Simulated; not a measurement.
Single-point calculation of C13O (part 1 of 2)

The run: single-point calculation of C13O (slab, 14 atoms in the cell). Method and program: DFT PBE+D3(BJ), scalar-relativistic, plane waves, PAW, PAW set soft_1, no spin polarisation.

The structure derives from an entry of the Crystallography Open Database. Figures and captions count atoms from 1; the log counts them from 0 in places.

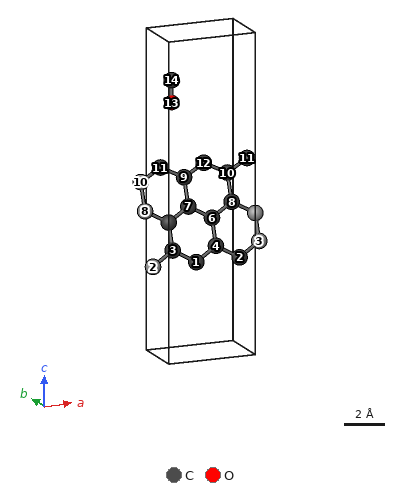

**Figure 1.** The structure (ball-and-stick view of the cell of the calculation, with the vacuum cut short, seen slightly off an axis; neighbours outside the cell are drawn fainter; atoms are numbered from 1 in the order of the input). Near neighbours in the crystal (not all of them lie inside the picture): C has 2 C at 1.38 to 1.42 Å; C has 3 C at 1.38 to 1.49 Å; O has 1 C at 1.15 Å; C has 1 O at 1.15 Å.

## Input
```yaml
crystal:
  lattice:
    - [4.9292228642, 0.0, 0.0]
    - [0.6166368893, 3.558657877, 0.0]
    - [0.0, 0.0, 23.8476438428]
  atoms:
    - { symbol: C, position: [0.3564276876, 0.1499632917, 0.167731455] }
    - { symbol: C, position: [0.8564276876, 0.1499632917, 0.167731455] }
    - { symbol: C, position: [0.0989390266, 0.2099625279, 0.1962045776] }
    - { symbol: C, position: [0.5989390266, 0.2099625279, 0.1962045776] }
    - { symbol: C, position: [0.0841110447, 0.3299262015, 0.2531343088] }
    - { symbol: C, position: [0.5841110447, 0.3299262015, 0.2531343088] }
    - { symbol: C, position: [0.3266667321, 0.3895095623, 0.2808506109] }
    - { symbol: C, position: [0.8266667321, 0.3895095623, 0.2808506109] }
    - { symbol: C, position: [0.3105178165, 0.5194459265, 0.3401478832] }
    - { symbol: C, position: [0.8105178165, 0.5194459265, 0.3401478832] }
    - { symbol: C, position: [0.0532190674, 0.5779314599, 0.3647171142] }
    - { symbol: C, position: [0.5532190674, 0.5779314599, 0.3647171142] }
    - { symbol: O, position: [0.0532190674, 1.0779314599, 0.5198687101] }
    - { symbol: C, position: [0.0532190674, 1.0779314599, 0.5680915034] }
basis:
  ecutwfc: 420
kpoints:
  mp_grid: { grid: [6, 8, 1] }
hamiltonian:
  xc: pbe
  pseudopotentials: { kind: paw, paw: { folder: soft_1 } }
  dispersion: d3bj
scf:
  occupations: { method: gaussian, width: 0.05 }
output:
  forces: true
  eigenvalues: true
  write_density: true
  write_potential: true
  elf: true
  volumetric_format: npy
efield:
  axis: 3
  dipole_correction: true
  ramp_width: 0.04
```

Hardware: 1 thread of AMD EPYC (Zen 3), 32 GiB of memory available, shared host.

Command:
```bash
dft run input.yaml --threads 1 --pin off --max-ram 3072MiB --backend cpu --events-out ev --progress --plain --runs-dir out
```

## Output
```
Engine: dft, x86_64-unknown-linux-gnu
Pseudopotentials: kind: paw
Pseudopotential: C, paw, valence charge 4, recommended cutoff 420 eV (normal), [file]
Pseudopotential: O, paw, valence charge 6, recommended cutoff 420 eV (normal), [file]
Functional definition: PBE
  parameter kappa = 0.804
  parameter beta = 0.06672455060314922
  exchange = pbe_x(kappa = kappa, mu = beta*pi^2/3)
  correlation = pbe_c(beta = beta)
Crystal: 14 atoms, lattice volume = 418.321 Å³
Basis set: ecut = 420 eV, 8139 PW (Γ), exchange–correlation on 72×50×320 points (8 copies of the dense FFT grid, shifted against one another)
Bands: 43, of which v1, the nominal top of the filled ones, is band 29 counted from 1 (28 counted from 0)
Symmetry: 1 space group operations
Space group: P1 (ITA 1), of the structure as read, at distance tolerance 7.5e-5 Å
k-points: 26 of 48 (time reversal used)
Non-local potential: C, projectors of the file, l = 0: 2, l = 1: 2, l = 2: 1
Non-local potential: O, projectors of the file, l = 0: 2, l = 1: 2, l = 2: 1
PAW form: soft (Blöchl's): semilocal exchange-correlation on the pseudo side does not see the compensation charge
PAW one-centre angular grid: C, 110 points (default); XC on 64 Gauss nodes
PAW one-centre angular grid: O, 110 points (default); XC on 64 Gauss nodes
Initial wavefunctions: pseudopotential atomic-orbital guess
Functional: x = pbe(κ = 0.804, μ = 0.2195149727645171), c = pbe(β = 0.06672455060314922)
SCF iter   1: F=—  HF=-3822.885613 eV  |F-HF|=—  |Δ(HF+E_count)|=         —  Δρ=6.88e-2  dr2=2.04e1  ethr=3.10e-3  p=-0.000 e·Å  D=-3.15e-7 V/Å  ΔV_dip=0.00 eV  dr2_dipole=1.46e0  V_vac-E_F(+/−)=8.69/8.69 eV  ⟨swp⟩=8.3  Hψ=5737  notcnv=0  defer=83
efield: sawtooth ramp at fractional position 0.8479 (placed from the atoms, in the widest stretch of the axis that holds none; the zero of the levels goes with the place), width 0.0400; the density the first Hamiltonian is built on has a dipole p = -0.000 e·Å; the dipole correction subtracts the counter field D = -3.15e-7 V/Å, which shifts the + side's vacuum level by +0.00 eV against the − side's; the planar-averaged density in the ramp window peaks in size at 5.6e-7 e/Å³
preconditioner: auto → LDOS  [metal: Δε(μ)=0.014 eV  Ē_g=13.425 eV  σ=0.050 eV  W_gap=0.16  n_scr=50 (ndim 8)  ℏωp=13.6 eV  f_vac=0.561  D(μ)=9.56/eV (n_scr^D=56)  β→1.0]
SCF iter   2: F=—  HF=-3819.106119 eV  |F-HF|=—  |Δ(HF+E_count)|=    3.78e0  Δρ=5.89e-2  dr2=1.60e1  ethr=3.10e-3  p=0.192 e·Å  D=8.29e-2 V/Å  ΔV_dip=-1.98 eV  dr2_dipole=9.70e-1  V_vac-E_F(+/−)=6.03/8.00 eV  ⟨swp⟩=3.5  Hψ=3236  notcnv=0  defer=183
SCF iter   3: F=—  HF=-3825.743531 eV  |F-HF|=—  |Δ(HF+E_count)|=    6.64e0  Δρ=8.80e-2  dr2=1.29e2  ethr=3.10e-3  p=-0.389 e·Å  D=-1.68e-1 V/Å  ΔV_dip=4.01 eV  dr2_dipole=5.85e1  V_vac-E_F(+/−)=11.54/7.52 eV  ⟨swp⟩=4.1  Hψ=3621  notcnv=0  defer=210  recentre
SCF iter   4: F=—  HF=-3816.987864 eV  |F-HF|=—  |Δ(HF+E_count)|=    8.76e0  Δρ=2.50e-2  dr2=8.63e0  ethr=3.10e-3  p=0.435 e·Å  D=1.88e-1 V/Å  ΔV_dip=-4.49 eV  dr2_dipole=4.80e0  V_vac-E_F(+/−)=3.24/7.73 eV  ⟨swp⟩=3.8  Hψ=2862  notcnv=0  defer=181
SCF iter   5: F=—  HF=-3816.455244 eV  |F-HF|=—  |Δ(HF+E_count)|=   5.33e-1  Δρ=8.13e-3  dr2=5.78e-1  ethr=3.10e-3  p=0.217 e·Å  D=9.38e-2 V/Å  ΔV_dip=-2.24 eV  dr2_dipole=8.14e-2  V_vac-E_F(+/−)=5.42/7.66 eV  ⟨swp⟩=2.0  Hψ=2236  notcnv=0  defer=163
SCF iter   6: F=—  HF=-3816.405232 eV  |F-HF|=—  |Δ(HF+E_count)|=   5.00e-2  Δρ=3.73e-3  dr2=2.02e-1  ethr=9.96e-4  p=0.096 e·Å  D=4.17e-2 V/Å  ΔV_dip=-1.00 eV  dr2_dipole=3.52e-2  V_vac-E_F(+/−)=6.35/7.35 eV  ⟨swp⟩=2.0  Hψ=1974  notcnv=0  defer=168
SCF iter   7: F=—  HF=-3816.394709 eV  |F-HF|=—  |Δ(HF+E_count)|=   1.05e-2  Δρ=2.55e-3  dr2=6.78e-2  ethr=3.49e-4  p=0.012 e·Å  D=5.26e-3 V/Å  ΔV_dip=-0.13 eV  dr2_dipole=6.09e-3  V_vac-E_F(+/−)=6.94/7.07 eV  ⟨swp⟩=2.1  Hψ=1373  notcnv=0  defer=170
SCF iter   8: F=—  HF=-3816.394100 eV  |F-HF|=—  |Δ(HF+E_count)|=   6.09e-4  Δρ=1.75e-3  dr2=5.69e-2  ethr=1.17e-4  p=-0.034 e·Å  D=-1.49e-2 V/Å  ΔV_dip=0.36 eV  dr2_dipole=2.33e-2  V_vac-E_F(+/−)=7.28/6.92 eV  ⟨swp⟩=2.3  Hψ=1495  notcnv=0  defer=166
SCF iter   9: F=—  HF=-3816.392948 eV  |F-HF|=—  |Δ(HF+E_count)|=   1.15e-3  Δρ=1.15e-3  dr2=2.96e-2  ethr=9.81e-5  p=-0.050 e·Å  D=-2.18e-2 V/Å  ΔV_dip=0.52 eV  dr2_dipole=1.82e-2  V_vac-E_F(+/−)=7.36/6.84 eV  ⟨swp⟩=1.0  Hψ=1200  notcnv=0  defer=166
SCF iter  10: F=—  HF=-3816.389256 eV  |F-HF|=—  |Δ(HF+E_count)|=   3.69e-3  Δρ=5.62e-4  dr2=7.68e-3  ethr=5.11e-5  p=-0.030 e·Å  D=-1.32e-2 V/Å  ΔV_dip=0.31 eV  dr2_dipole=2.60e-3  V_vac-E_F(+/−)=7.16/6.84 eV  ⟨swp⟩=1.0  Hψ=945  notcnv=0  defer=166
SCF iter  11: F=—  HF=-3816.386233 eV  |F-HF|=—  |Δ(HF+E_count)|=   3.02e-3  Δρ=6.93e-4  dr2=3.83e-3  ethr=1.32e-5  p=-0.010 e·Å  D=-4.40e-3 V/Å  ΔV_dip=0.10 eV  dr2_dipole=3.29e-4  V_vac-E_F(+/−)=6.95/6.84 eV  ⟨swp⟩=2.0  Hψ=1678  notcnv=0  defer=165
SCF iter  12: F=—  HF=-3816.385274 eV  |F-HF|=—  |Δ(HF+E_count)|=   9.59e-4  Δρ=5.51e-4  dr2=3.29e-3  ethr=6.60e-6  p=-0.002 e·Å  D=-9.71e-4 V/Å  ΔV_dip=0.02 eV  dr2_dipole=2.86e-4  V_vac-E_F(+/−)=6.87/6.84 eV  ⟨swp⟩=2.0  Hψ=1682  notcnv=0  defer=165
SCF iter  13: F=—  HF=-3816.384014 eV  |F-HF|=—  |Δ(HF+E_count)|=   1.26e-3  Δρ=1.81e-4  dr2=2.38e-4  ethr=5.67e-6  p=0.022 e·Å  D=9.50e-3 V/Å  ΔV_dip=-0.23 eV  dr2_dipole=3.53e-5  V_vac-E_F(+/−)=6.62/6.85 eV  ⟨swp⟩=2.0  Hψ=1399  notcnv=0  defer=165
SCF iter  14: F=—  HF=-3816.384019 eV  |F-HF|=—  |Δ(HF+E_count)|=   5.31e-6  Δρ=5.92e-5  dr2=2.84e-5  ethr=4.10e-7  p=0.023 e·Å  D=9.75e-3 V/Å  ΔV_dip=-0.23 eV  dr2_dipole=3.16e-6  V_vac-E_F(+/−)=6.62/6.85 eV  ⟨swp⟩=2.0  Hψ=1669  notcnv=0  defer=160
SCF iter  15: F=—  HF=-3816.384080 eV  |F-HF|=—  |Δ(HF+E_count)|=   6.09e-5  Δρ=3.08e-5  dr2=7.90e-6  ethr=4.89e-8  p=0.023 e·Å  D=9.98e-3 V/Å  ΔV_dip=-0.24 eV  dr2_dipole=1.02e-6  V_vac-E_F(+/−)=6.61/6.85 eV  ⟨swp⟩=1.8  Hψ=1018  notcnv=0  defer=160
SCF iter  16: F=—  HF=-3816.384081 eV  |F-HF|=—  |Δ(HF+E_count)|=   5.15e-7  Δρ=1.75e-5  dr2=3.75e-6  ethr=1.36e-8  p=0.023 e·Å  D=1.01e-2 V/Å  ΔV_dip=-0.24 eV  dr2_dipole=9.09e-7  V_vac-E_F(+/−)=6.61/6.85 eV  ⟨swp⟩=1.8  Hψ=984  notcnv=0  defer=160
SCF iter  17: F=—  HF=-3816.384081 eV  |F-HF|=—  |Δ(HF+E_count)|=   2.04e-7  Δρ=1.07e-5  dr2=7.00e-7  ethr=6.47e-9  p=0.023 e·Å  D=1.01e-2 V/Å  ΔV_dip=-0.24 eV  dr2_dipole=2.95e-8  V_vac-E_F(+/−)=6.61/6.85 eV  ⟨swp⟩=1.0  Hψ=950  notcnv=0  defer=160
SCF iter  18: F=—  HF=-3816.384081 eV  |F-HF|=—  |Δ(HF+E_count)|=   8.10e-8  Δρ=6.50e-6  dr2=4.88e-7  ethr=1.21e-9  p=0.023 e·Å  D=1.01e-2 V/Å  ΔV_dip=-0.24 eV  dr2_dipole=8.80e-8  V_vac-E_F(+/−)=6.61/6.85 eV  ⟨swp⟩=2.4  Hψ=1554  notcnv=0  defer=160
SCF iter  19: F=—  HF=-3816.384081 eV  |F-HF|=—  |Δ(HF+E_count)|=   9.85e-8  Δρ=3.59e-6  dr2=2.30e-7  ethr=8.41e-10  p=0.023 e·Å  D=1.01e-2 V/Å  ΔV_dip=-0.24 eV  dr2_dipole=5.67e-8  V_vac-E_F(+/−)=6.61/6.85 eV  ⟨swp⟩=2.3  Hψ=1233  notcnv=0  defer=160
SCF iter  20: F=-3816.384081 eV  HF=-3816.384081 eV  |F-HF|=2.13e-8  |Δ(HF+E_count)|=   5.09e-8  Δρ=3.45e-6  dr2=6.18e-8  ethr=1.72e-10  p=0.023 e·Å  D=1.01e-2 V/Å  ΔV_dip=-0.24 eV  dr2_dipole=6.77e-9  V_vac-E_F(+/−)=6.61/6.85 eV  ⟨swp⟩=28.0  Hψ=10938  notcnv=0
SCF 1 converged in 20 iterations: F = -3816.384081 eV  dr2 = 6.18e-8
  greatest PAW one-centre occupation: 0.892 electrons in one spin orbital (limit 2), on the O atom at site 12 (counted from 0), in its partial waves of l = 0
```

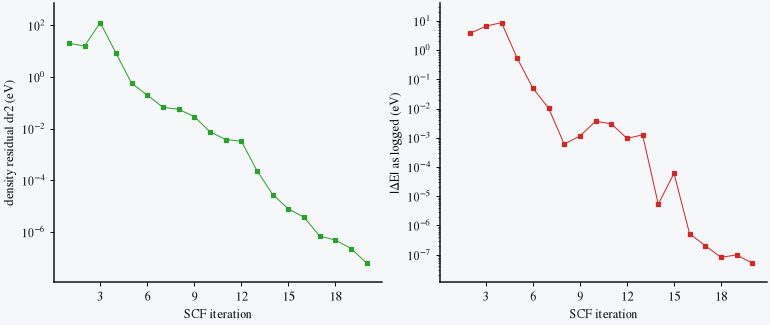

**Figure 2.** Convergence of the self-consistent field: density residual dr2 and size of the energy change against the SCF iteration. The residual comes down, with one marked jump up, by a factor of about 8, at step 3.

The PBE+D3(BJ) single point behind this (14 atoms in its input) needed 90 s (wall time) on one thread of AMD EPYC 7R43 (Zen 3). The machine was shared with other jobs. The program was a development build.
